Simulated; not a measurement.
**SiHO2 (doublet): correlated methods under varied settings at a displaced geometry (v1)**

What do other methods and options give for SiHO2 (doublet) at this geometry, and how long do they take?

The runs use an electronic-structure code, Gaussian basis; the settings change from run to run.

16 further runs of the same task are left out: 3 for a known fault of the program, 4 that didn't finish, 9 set aside as unsound or not needed.

### Step 1. The geometry

The geometry is a PBE0/def2-TZVP stationary point (not a proven minimum) with its atoms shifted at random (size 0.040 Å).

4 atoms, charge 0, spin multiplicity 2.

Atoms are counted from 1 here; the program's logs count them from 0.

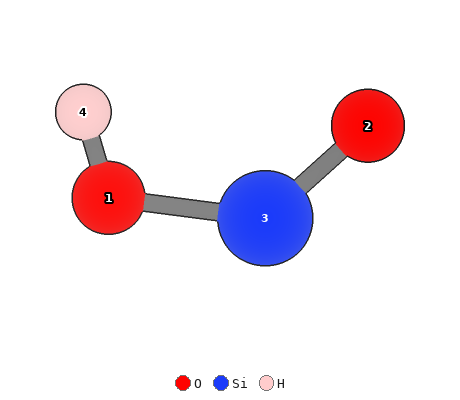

The structure; oxygen red, silicon blue, hydrogen pink; atoms are numbered from 1 in the order of the file.

### Step 2. HF/cc-pVDZ

Input file in.yaml:

```yaml
crystal:
  periodic: [false, false, false]
  atoms:
    - {symbol: O, position_ang: [-0.020531, 0.184565, 1.462662]}
    - {symbol: O, position_ang: [-0.021364, 0.375191, -1.368271]}
    - {symbol: Si, position_ang: [0.026600, -0.359232, -0.108891]}
    - {symbol: H, position_ang: [-0.076177, 1.124519, 1.535866]}
basis:
  gaussian: {orbitals: cc-pVDZ}
magnetization: {spin_polarized: true, initial_magnetization: 1}
hamiltonian: {xc: hf}
output: {forces: true, orbitals: {seedname: orbitals}}
```

Launch:

```
$ dft run in.yaml --threads 1 --pin off --events-out ev --progress --plain --max-ram 2393MiB
```

The log of the run:

```text
Functional definition: HF
  name "HF"
  cite "Fock, Z. Phys. 61, 126 (1930) doi:10.1007/BF01340294"
  parent pbe
  exchange = exact_x
  correlation = 0
484 factors; integrals over basis functions are off by at most 1.3e-3 eV
mean field evaluation 1: about -11947.0573 eV, gradient 3.5e1 eV
mean field evaluation 2: about -11947.0641 eV, gradient 3.5e1 eV
mean field evaluation 4: about -11952.0077 eV, gradient 3.4e0 eV
mean field evaluation 8: about -11952.1224 eV, gradient 2.4e-1 eV
mean field evaluation 16: about -11949.4107 eV, gradient 5.8e-1 eV
mean field evaluation 32: about -11948.8980 eV, gradient 2.9e1 eV
mean field -11952.12447660 eV, -439.2324730742 hartree, gradient 1.7e-5 eV, S^2 0.760424; 0 other end points of the search recorded, 0 dependent functions left out
the calculation of the forces begins
reference -11952.12447660 eV, -439.2324730742 hartree; 16, 15 occupied and 35, 36 virtual orbitals, 484 factors
Total energy: -11952.12447660 eV, -439.2324730742 hartree
Atom 0 at    -0.020531     0.184565     1.462662 Å, force     0.032282    -0.287196    -0.717822 eV/Å
Atom 1 at    -0.021364     0.375191    -1.368271 Å, force    -0.155011     2.424134    -3.686408 eV/Å
Atom 2 at     0.026600    -0.359232    -0.108891 Å, force     0.158240    -2.586875     4.179449 eV/Å
Atom 3 at    -0.076177     1.124519     1.535866 Å, force    -0.035511     0.449937     0.224781 eV/Å
Dipole moment:     0.008444    -0.076946     0.548766 e Å
```

Wall time 0.6 s (1 thread of Arm Neoverse V2, shared host).

From the report: ⟨S²⟩ of the determinant 0.760 (pure doublet: 0.75).

### Step 3. CASSCF(1,2)/STO-3G

Changes to in.yaml since step 2:

```diff
@@ -8,5 +8,4 @@
 basis:
-  gaussian: {orbitals: cc-pVDZ}
-magnetization: {spin_polarized: true, initial_magnetization: 1}
-hamiltonian: {xc: hf}
-output: {forces: true, orbitals: {seedname: orbitals}}
+  gaussian: {orbitals: STO-3G}
+magnetization: {spin_polarized: false, initial_magnetization: 1}
+correlation: {active_space: {window: {electrons: 1, orbitals: 2}}}
```

The command is unchanged.

The log of the run:

```text
Functional definition: HF
  name "HF"
  cite "Fock, Z. Phys. 61, 126 (1930) doi:10.1007/BF01340294"
  parent pbe
  exchange = exact_x
  correlation = 0
251 factors; integrals over basis functions are off by at most 3.0e-5 eV
mean field evaluation 1: about -11798.1941 eV, gradient 3.2e1 eV
mean field evaluation 2: about -11798.2477 eV, gradient 3.2e1 eV
mean field evaluation 4: about -11803.0963 eV, gradient 3.9e0 eV
mean field evaluation 8: about -11803.2456 eV, gradient 8.8e-1 eV
mean field evaluation 16: about -11803.3410 eV, gradient 2.0e-6 eV
mean field -11803.34102524 eV, -433.7647820855 hartree, gradient 2.1e-6 eV, S^2 0.750000; 2 other end points of the search recorded, 0 dependent functions left out
reference -11803.34102524 eV, -433.7647820855 hartree; 16, 15 occupied and 4, 5 virtual orbitals, 251 factors
state -11803.34102524 eV, -433.7647820855 hartree
Total energy: -11803.34102524 eV, -433.7647820855 hartree
```

Wall time 0.21 s (1 thread of Arm Neoverse V2, shared host).

From the report: 2 determinants; active occupations 1.00, 0.00. With so small a space the active step adds no correlation: the energy is the mean field's.

### Step 4. MP2 on UHF/STO-3G

Changes to in.yaml since step 3:

```diff
@@ -9,3 +9,4 @@
   gaussian: {orbitals: STO-3G}
-magnetization: {spin_polarized: false, initial_magnetization: 1}
-correlation: {active_space: {window: {electrons: 1, orbitals: 2}}}
+magnetization: {spin_polarized: true, initial_magnetization: 1}
+correlation: {method: mp2, electrons: all}
+accuracy: high
```

The command is unchanged.

The log of the run:

```text
Functional definition: HF
  name "HF"
  cite "Fock, Z. Phys. 61, 126 (1930) doi:10.1007/BF01340294"
  parent pbe
  exchange = exact_x
  correlation = 0
358 factors; integrals over basis functions are off by at most 3.2e-8 eV
mean field evaluation 1: about -11798.3094 eV, gradient 2.4e1 eV
mean field evaluation 2: about -11798.3713 eV, gradient 2.4e1 eV
mean field evaluation 4: about -11803.1893 eV, gradient 2.8e0 eV
mean field evaluation 8: about -11803.3965 eV, gradient 6.2e-1 eV
mean field evaluation 16: about -11803.4852 eV, gradient 4.3e-5 eV
mean field evaluation 32: about -11802.3238 eV, gradient 6.0e0 eV
mean field -11803.48523786 eV, -433.7700818017 hartree, gradient 2.6e-8 eV, S^2 0.773008; 6 other end points of the search recorded, 0 dependent functions left out
reference -11803.48523786 eV, -433.7700818017 hartree; 16, 15 occupied and 4, 5 virtual orbitals, 358 factors
second order -3.17845843 eV of doubles, -0.00000000 eV of singles
Total energy: -11806.66369629 eV, -433.8868879944 hartree
```

It took 0.21 s on 1 thread of Arm Neoverse V2, shared host.

From the report: ⟨S²⟩ of the determinant 0.773 (pure doublet: 0.75).

### Step 5. CCSD on ROHF/cc-pVDZ

Changes to in.yaml since step 4:

```diff
@@ -8,5 +8,5 @@
 basis:
-  gaussian: {orbitals: STO-3G}
-magnetization: {spin_polarized: true, initial_magnetization: 1}
-correlation: {method: mp2, electrons: all}
-accuracy: high
+  gaussian: {orbitals: cc-pVDZ}
+magnetization: {spin_polarized: false, initial_magnetization: 1}
+correlation: {method: ccsd, electrons: outside_noble_gas}
+scf: {lower_state_search: off}
```

Launched as before.

The log of the run:

```text
Functional definition: HF
  name "HF"
  cite "Fock, Z. Phys. 61, 126 (1930) doi:10.1007/BF01340294"
  parent pbe
  exchange = exact_x
  correlation = 0
these checks for a lower state are left out or cut short: stability, starts, cluster_reference, orbital_swaps, neighbouring_geometries, increment
484 factors; integrals over basis functions are off by at most 1.3e-3 eV
mean field evaluation 1: about -11947.0533 eV, gradient 4.8e1 eV
mean field evaluation 2: about -11947.0601 eV, gradient 4.8e1 eV
mean field evaluation 4: about -11951.8609 eV, gradient 7.0e0 eV
mean field evaluation 8: about -11952.0477 eV, gradient 4.1e-1 eV
mean field -11952.05033589 eV, -439.2297484533 hartree, gradient 2.9e-6 eV, S^2 0.750000; 0 other end points of the search recorded, 0 dependent functions left out
7 core orbitals not correlated: weight in the atoms' cores, before any rotation towards them, 1.000 or more for the frozen orbitals, at most 0.000 for the correlated occupied ones
reference -11952.05033589 eV, -439.2297484533 hartree; 9, 8 occupied and 35, 36 virtual orbitals, 484 factors
second order -12.23423250 eV of doubles, -0.03746477 eV of singles
cycle   1  -11.95438514 eV  change    3.2e-1 eV  update   1.2e-1
cycle   2  -12.33205065 eV  change   -3.8e-1 eV  update   4.3e-2
cycle   3  -12.47291384 eV  change   -1.4e-1 eV  update   2.9e-2
cycle   4  -12.47302474 eV  change   -1.1e-4 eV  update   1.1e-2
cycle   5  -12.46788175 eV  change    5.1e-3 eV  update   6.2e-3
cycle   6  -12.47214223 eV  change   -4.3e-3 eV  update   3.2e-3
cycle   7  -12.47374325 eV  change   -1.6e-3 eV  update   1.5e-3
cycle   8  -12.47399557 eV  change   -2.5e-4 eV  update   6.5e-4
cycle   9  -12.47410155 eV  change   -1.1e-4 eV  update   3.0e-4
cycle  10  -12.47396353 eV  change    1.4e-4 eV  update   1.5e-4
cycle  11  -12.47401365 eV  change   -5.0e-5 eV  update   6.9e-5
cycle  12  -12.47405026 eV  change   -3.7e-5 eV  update   3.4e-5
cycle  13  -12.47404099 eV  change    9.3e-6 eV  update   1.4e-5
Total energy: -11964.52437688 eV, -439.6881610045 hartree
Checks for a lower state left out: stability, starts, cluster_reference, orbital_swaps, neighbouring_geometries, increment
```

Wall time 1.5 s (1 thread of Arm Neoverse V2, shared host).

From the report: correlation -12.4740 eV; T1 0.030; largest double amplitude 0.06.

### Step 6. HF/def2-SVP

Changes to in.yaml since step 5:

```diff
@@ -8,5 +8,6 @@
 basis:
-  gaussian: {orbitals: cc-pVDZ}
-magnetization: {spin_polarized: false, initial_magnetization: 1}
-correlation: {method: ccsd, electrons: outside_noble_gas}
+  gaussian: {orbitals: def2-SVP}
+magnetization: {spin_polarized: true, initial_magnetization: 1}
+hamiltonian: {xc: hf}
 scf: {lower_state_search: off}
+output: {orbitals: {seedname: orbitals}}
```

The command is unchanged.

The log of the run:

```text
Functional definition: HF
  name "HF"
  cite "Fock, Z. Phys. 61, 126 (1930) doi:10.1007/BF01340294"
  parent pbe
  exchange = exact_x
  correlation = 0
these checks for a lower state are left out or cut short: stability, starts, cluster_reference, orbital_swaps, neighbouring_geometries, increment
476 factors; integrals over basis functions are off by at most 9.2e-4 eV
mean field evaluation 1: about -11941.2314 eV, gradient 3.5e1 eV
mean field evaluation 2: about -11941.2333 eV, gradient 3.5e1 eV
mean field evaluation 4: about -11946.1985 eV, gradient 3.3e0 eV
mean field evaluation 8: about -11946.3080 eV, gradient 2.4e-1 eV
mean field -11946.31026087 eV, -439.0188045871 hartree, gradient 9.3e-6 eV, S^2 0.759634; 0 other end points of the search recorded, 0 dependent functions left out
reference -11946.31026087 eV, -439.0188045871 hartree; 16, 15 occupied and 35, 36 virtual orbitals, 476 factors
Total energy: -11946.31026087 eV, -439.0188045871 hartree
Checks for a lower state left out: stability, starts, cluster_reference, orbital_swaps, neighbouring_geometries, increment
```

It took 0.24 s on 1 thread of Arm Neoverse V2, shared host.

From the report: ⟨S²⟩ of the determinant 0.760 (pure doublet: 0.75).

### Step 7. BCCD on UHF/cc-pVDZ

Changes to in.yaml since step 6:

```diff
@@ -8,6 +8,5 @@
 basis:
-  gaussian: {orbitals: def2-SVP}
+  gaussian: {orbitals: cc-pVDZ}
 magnetization: {spin_polarized: true, initial_magnetization: 1}
-hamiltonian: {xc: hf}
-scf: {lower_state_search: off}
-output: {orbitals: {seedname: orbitals}}
+hamiltonian: {pseudopotentials: {relativity: none}}
+correlation: {method: bccd, electrons: outside_noble_gas}
```

Same command.

The log of the run:

```text
Functional definition: HF
  name "HF"
  cite "Fock, Z. Phys. 61, 126 (1930) doi:10.1007/BF01340294"
  parent pbe
  exchange = exact_x
  correlation = 0
484 factors; integrals over basis functions are off by at most 1.3e-3 eV
mean field evaluation 1: about -11947.0573 eV, gradient 3.5e1 eV
mean field evaluation 2: about -11947.0641 eV, gradient 3.5e1 eV
mean field evaluation 4: about -11952.0077 eV, gradient 3.4e0 eV
mean field evaluation 8: about -11952.1224 eV, gradient 2.4e-1 eV
mean field evaluation 16: about -11948.8980 eV, gradient 2.9e1 eV
mean field evaluation 32: about -11952.0799 eV, gradient 1.5e0 eV
mean field evaluation 64: about -11950.1669 eV, gradient 2.5e0 eV
mean field evaluation 96: about -11949.9068 eV, gradient 2.5e0 eV
mean field evaluation 128: about -11949.2815 eV, gradient 2.6e0 eV
mean field -11952.12447660 eV, -439.2324730742 hartree, gradient 1.4e-6 eV, S^2 0.760424; 4 other end points of the search recorded, 0 dependent functions left out
determinant -11952.12447660 eV, -439.2324730742 hartree, with singles and doubles -11964.52354379 eV, -439.6881303890 hartree
determinant -11949.42014344 eV, -439.1330906637 hartree, with singles and doubles -11961.20452021 eV, -439.5661585222 hartree
7 core orbitals not correlated: weight in the atoms' cores, before any rotation towards them, 1.000 or more for the frozen orbitals, at most 0.000 for the correlated occupied ones
reference -11952.12447660 eV, -439.2324730742 hartree; 9, 8 occupied and 35, 36 virtual orbitals, 484 factors
second order -12.20747514 eV of doubles, -0.00000000 eV of singles
cycle   1  -12.33285304 eV  change    6.6e-2 eV  update   2.3e-2
cycle   2  -12.34690329 eV  change   -1.4e-2 eV  update   9.1e-3
cycle   3  -12.35167356 eV  change   -4.8e-3 eV  update   3.2e-3
cycle   4  -12.34840414 eV  change    3.3e-3 eV  update   1.5e-3
cycle   5  -12.34822580 eV  change    1.8e-4 eV  update   1.0e-3
cycle   6  -12.34910160 eV  change   -8.8e-4 eV  update   5.0e-4
cycle   7  -12.34875972 eV  change    3.4e-4 eV  update   2.2e-4
cycle   8  -12.34879269 eV  change   -3.3e-5 eV  update   7.3e-5
cycle   9  -12.34877421 eV  change    1.8e-5 eV  update   4.0e-5
cycle  10  -12.34877634 eV  change   -2.1e-6 eV  update   1.9e-5
Total energy: -11964.47325295 eV, -439.6862822346 hartree
```

It took 3.8 s on 1 thread of Arm Neoverse V2, shared host.

From the report: ⟨S²⟩ of the determinant 0.760 (pure doublet: 0.75); correlation -12.3488 eV; largest double amplitude 0.05.

(Continued in part 2 of 2.)
